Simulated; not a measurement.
# RbCl: phonon dispersion

RbCl in the cubic space group Fm3̄m, a = 6.377 Å. Frequencies computed with LDA from force constants that density-functional perturbation theory gave on 4 × 4 × 4 wavevectors (a plane-wave cutoff of 420 eV and 8 × 8 × 8 k-points), at the computed lattice constants. The density of states is smoothed a little.

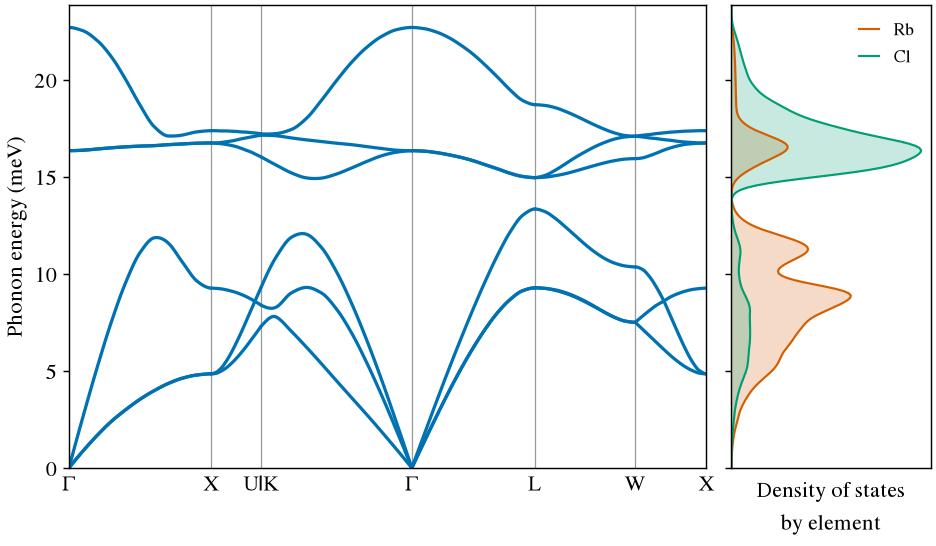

On the lines shown the spectrum ends at 22.7 meV, at Γ. A gap from 13.3 to 14.9 meV parts the acoustic from the optical branches on these lines. Half of the modes lie below 13.4 meV, and the density of states is highest near 16.4 meV. Along Γ–X, for example, the two lowest branches coincide: they are the transverse acoustic pair, which reaches 4.8 meV at X. The zero-point energy comes to 18.8 meV per atom. Close to Γ the long-range electric field of the longitudinal optical vibrations matters: towards X the highest mode starts at 22.7 meV, while without that field no zone-centre mode would lie above 16.3 meV.

| point | frequencies (meV) |
| --- | --- |
| Γ | 0.0 (3×), 16.3 (2×), 22.7 |
| X | 4.8 (2×), 9.3, 16.7 (2×), 17.4 |
| U, K | 7.3, 8.4, 9.3, 16.0, 17.1, 17.2 |
| L | 9.3 (2×), 13.3, 15.0 (2×), 18.7 |
| W | 7.5 (2×), 10.4, 15.9, 17.1 (2×) |

The run (DFPT phonons, LDA, RbCl, 2 atoms, k-mesh 8×8×8, cutoff 420 eV, q-mesh 4×4×4) took 60 s on 4 threads of Arm Neoverse V2, shared host.
